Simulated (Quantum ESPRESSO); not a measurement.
**BeS: the gap against the share of exact exchange**

How does the gap of BeS depend on the share of exact exchange in a hybrid functional?

Program: Quantum ESPRESSO 7.5. Level of theory: DFT PBE, scalar-relativistic, plane waves, PseudoDojo norm-conserving pseudopotentials, table sr-pbe-0.4.1-standard, in the first sound run; inputs show where later runs differ. Results are calculated unless marked as measured.

The database entry behind the starting cell differs from later determinations by our own check (0.1 to 0.3 % short, probably kX units), so it need not match the best structure at ambient conditions.

**1. The starting structure**

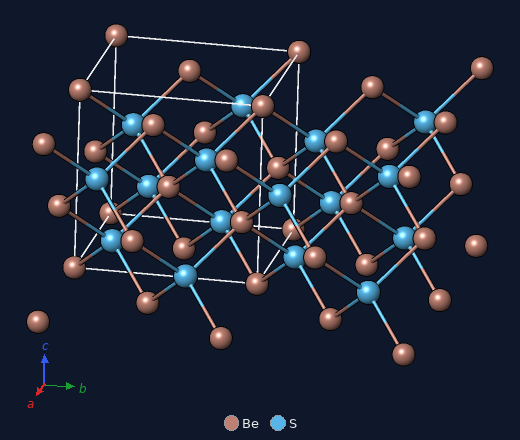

The cell as given, slightly off an axis (beryllium pink, sulfur blue). 2×2×1 cells are drawn. This picture shows the conventional cell, with its axes. Bonds to atoms that aren't drawn are left out. Some periodic images of atoms are drawn too.

**2. Ground state**

The semilocal ground state, on a finer mesh, as the point of departure.

Input file scf.in:

```
 &control
    calculation='scf',
    prefix='x',
    outdir='./tmp',
    pseudo_dir='./pseudo',
    tprnfor=.true.,
    tstress=.true.,
 /
 &system
    ibrav=0,
    nat=2,
    ntyp=2,
    ecutwfc=88.0,
    occupations='fixed',
    nbnd=7,
 /
 &electrons
    conv_thr=1.0d-12,
    mixing_beta=0.7,
    electron_maxstep=100,
 /
ATOMIC_SPECIES
 Be      9.0122  Be.upf
 S      32.0600  S.upf
CELL_PARAMETERS angstrom
     0.000000000    2.425000000    2.425000000
     2.425000000    0.000000000    2.425000000
     2.425000000    2.425000000    0.000000000
ATOMIC_POSITIONS crystal
 Be     0.000000000   0.000000000   0.000000000
 S      0.750000000   0.750000000   0.750000000
K_POINTS automatic
 8 8 8 0 0 0
```

Command:

```
OMP_NUM_THREADS=1 mpirun -n 4 pw.x -nk 4 -in scf.in > scf.out
```

What it wrote:

```text
[banners, grids, parts of the stress and lines that vanish by symmetry left out]
Program PWSCF v.7.5
     Message from routine setup:
     using ibrav=0 with symmetry is DISCOURAGED, use correct ibrav instead

     G-vector sticks info
     --------------------
     sticks:   dense  smooth     PW     G-vecs:    dense   smooth      PW
     Sum        1027    1027    301                21595    21595    3479

     Using Slab Decomposition

     bravais-lattice index     =            0
     lattice parameter (alat)  =       6.4808  a.u.
     unit-cell volume          =     192.4695 (a.u.)^3
     number of atoms/cell      =            2
     number of atomic types    =            2
     number of electrons       =        10.00
     number of Kohn-Sham states=            7
     kinetic-energy cutoff     =      88.0000  Ry
     charge density cutoff     =     352.0000  Ry
     scf convergence threshold =      1.0E-12
     mixing beta               =       0.7000
     number of iterations used =            8  plain     mixing
     Exchange-correlation= PBE
                           (   1   4   3   4   0   0   0)

     celldm(1)=   6.480755  celldm(2)=   0.000000  celldm(3)=   0.000000
     celldm(4)=   0.000000  celldm(5)=   0.000000  celldm(6)=   0.000000

     crystal axes: (cart. coord. in units of alat)
               a(1) = (   0.000000   0.707107   0.707107 )
               a(2) = (   0.707107   0.000000   0.707107 )
               a(3) = (   0.707107   0.707107   0.000000 )

     reciprocal axes: (cart. coord. in units 2 pi/alat)
               b(1) = ( -0.707107  0.707107  0.707107 )
               b(2) = (  0.707107 -0.707107  0.707107 )
               b(3) = (  0.707107  0.707107 -0.707107 )

     PseudoPot. # 1 for Be read from file:
     ./pseudo/Be.upf
     Pseudo is Norm-conserving, Zval =  4.0
     Using radial grid of 1358 points,  4 beta functions with:
                l(1) =   0
                l(2) =   0
                l(3) =   1
                l(4) =   1

     PseudoPot. # 2 for S  read from file:
     ./pseudo/S.upf
     Pseudo is Norm-conserving + core correction, Zval =  6.0
     Using radial grid of 1146 points,  6 beta functions with:
                l(1) =   0
                l(2) =   0
                l(3) =   1
                l(4) =   1
                l(5) =   2
                l(6) =   2

     atomic species   valence    mass     pseudopotential
     Be                4.00     9.01220     Be( 1.00)
     S                 6.00    32.06000     S ( 1.00)

     24 Sym. Ops. (no inversion) found

   Cartesian axes

     site n.     atom                  positions (alat units)
         1        Be     tau(   1) = (   0.0000000   0.0000000   0.0000000  )
         2        S      tau(   2) = (   1.0606602   1.0606602   1.0606602  )

     number of k points=    29
                       cart. coord. in units 2pi/alat
        k(    1) = (   0.0000000   0.0000000   0.0000000), wk =   0.0039062
        k(    2) = (   0.0883883   0.0883883  -0.0883883), wk =   0.0312500
        k(    3) = (   0.1767767   0.1767767  -0.1767767), wk =   0.0312500
        [... further k-points left out ...]

     Dense  grid:    21595 G-vectors     FFT dimensions: (  40,  40,  40)

     Initial potential from superposition of free atoms

     starting charge       9.9998, renormalised to      10.0000
     Starting wfcs are    6 randomized atomic wfcs +    1 random wfcs

     per-process dynamical memory:    19.8 Mb

     Self-consistent Calculation

     iteration #  1     ecut=    88.00 Ry     beta= 0.70
     Davidson diagonalization with overlap
     ethr =  1.00E-02,  avg # of iterations =  5.6

     Threshold (ethr) on eigenvalues was too large:
     Diagonalizing with lowered threshold

     Davidson diagonalization with overlap
     ethr =  4.38E-04,  avg # of iterations =  2.9

     total energy              =     -50.13611300 Ry
     estimated scf accuracy    <       0.04453967 Ry

     iteration #  2     ecut=    88.00 Ry     beta= 0.70
     Davidson diagonalization with overlap
     ethr =  4.45E-04,  avg # of iterations =  2.0

     total energy              =     -50.13993172 Ry
     estimated scf accuracy    <       0.00260854 Ry

     iteration #  3     ecut=    88.00 Ry     beta= 0.70
     Davidson diagonalization with overlap
     ethr =  2.61E-05,  avg # of iterations =  4.7

     total energy              =     -50.14035957 Ry
     estimated scf accuracy    <       0.00018861 Ry

     iteration #  4     ecut=    88.00 Ry     beta= 0.70
     Davidson diagonalization with overlap
     ethr =  1.89E-06,  avg # of iterations =  5.5

     total energy              =     -50.14038247 Ry
     estimated scf accuracy    <       0.00000619 Ry

     iteration #  5     ecut=    88.00 Ry     beta= 0.70
     Davidson diagonalization with overlap
     ethr =  6.19E-08,  avg # of iterations =  3.2

     total energy              =     -50.14038410 Ry
     estimated scf accuracy    <       0.00000078 Ry

     iteration #  6     ecut=    88.00 Ry     beta= 0.70
     Davidson diagonalization with overlap
     ethr =  7.83E-09,  avg # of iterations =  2.2

     total energy              =     -50.14038433 Ry
     estimated scf accuracy    <       0.00000015 Ry

     iteration #  7     ecut=    88.00 Ry     beta= 0.70
     Davidson diagonalization with overlap
     ethr =  1.53E-09,  avg # of iterations =  2.0

     total energy              =     -50.14038435 Ry
     estimated scf accuracy    <          2.9E-09 Ry

     iteration #  8     ecut=    88.00 Ry     beta= 0.70
     Davidson diagonalization with overlap
     ethr =  2.95E-11,  avg # of iterations =  3.6

     total energy              =     -50.14038435 Ry
     estimated scf accuracy    <          4.4E-10 Ry

     iteration #  9     ecut=    88.00 Ry     beta= 0.70
     Davidson diagonalization with overlap
     ethr =  4.36E-12,  avg # of iterations =  1.6

     total energy              =     -50.14038435 Ry
     estimated scf accuracy    <          8.5E-11 Ry

     iteration # 10     ecut=    88.00 Ry     beta= 0.70
     Davidson diagonalization with overlap
     ethr =  8.49E-13,  avg # of iterations =  2.0

     total energy              =     -50.14038435 Ry
     estimated scf accuracy    <          3.5E-12 Ry

     iteration # 11     ecut=    88.00 Ry     beta= 0.70
     Davidson diagonalization with overlap
     ethr =  1.00E-13,  avg # of iterations =  2.3

     End of self-consistent calculation

          k = 0.0000 0.0000 0.0000 (  2733 PWs)   bands (ev):

   -93.4188  -8.1544   5.5346   5.5346   5.5346  11.1989  11.4229

          k = 0.0884 0.0884-0.0884 (  2698 PWs)   bands (ev):

   -93.4188  -7.9774   4.3355   5.3358   5.3358  11.1390  11.5536

     [... levels at further k-points left out ...]

     highest occupied, lowest unoccupied level (ev):     5.5346    8.6483

!    total energy              =     -50.14038435 Ry
     estimated scf accuracy    <          1.4E-13 Ry

     The total energy is the sum of the following terms:
     one-electron contribution =     -16.22107334 Ry
     hartree contribution      =       7.57686300 Ry
     xc contribution           =     -11.28334622 Ry
     ewald contribution        =     -30.21282779 Ry

     convergence has been achieved in  11 iterations

     Forces acting on atoms (cartesian axes, Ry/au):

     atom    1 type  1   force =    -0.00000000    0.00000000    0.00000000
     atom    2 type  2   force =     0.00000000    0.00000000   -0.00000000

     Total force =     0.000000     Total SCF correction =     0.000000

     Computing stress (Cartesian axis) and pressure

          total   stress  (Ry/bohr**3)                   (kbar)     P=       16.90
   0.00011489  -0.00000000  -0.00000000           16.90       -0.00       -0.00
  -0.00000000   0.00011489  -0.00000000           -0.00       16.90       -0.00
  -0.00000000  -0.00000000   0.00011489           -0.00       -0.00       16.90

     Writing all to output data dir ./tmp/x.save/ :
     XML data file, charge density, pseudopotentials, collected wavefunctions

   JOB DONE.
```

Run time: 4 s. Hardware: 4 MPI ranks of Intel Xeon Platinum 8488C (Sapphire Rapids), shared host; peak memory 0.08 GiB; 15 s of CPU time.

Numbers from this step:

```
free energy                  : -682.1947 eV
energy per atom              : -341.0973 eV
volume per atom              : 14.26 Å³
pressure                     : 1.690 GPa
gap on the ground-state mesh : 3.114 eV
```

At this level the gap is 3.11 eV on the k-mesh of the self-consistent run, which can miss the band edges.

[end of part 1 of 3]

[Launcher and loader lines and one remark on files are left out of these logs.]

[Logs are printed without paths, hosts, clocks, repeated set-up lines and the standing remarks that a program may print on its own settings, such as how far it seeks lower states.]

[Hosts, paths, dates, database ids (printed as entryN), source tags and the programs' standing remarks are cut or masked in the printed files.]
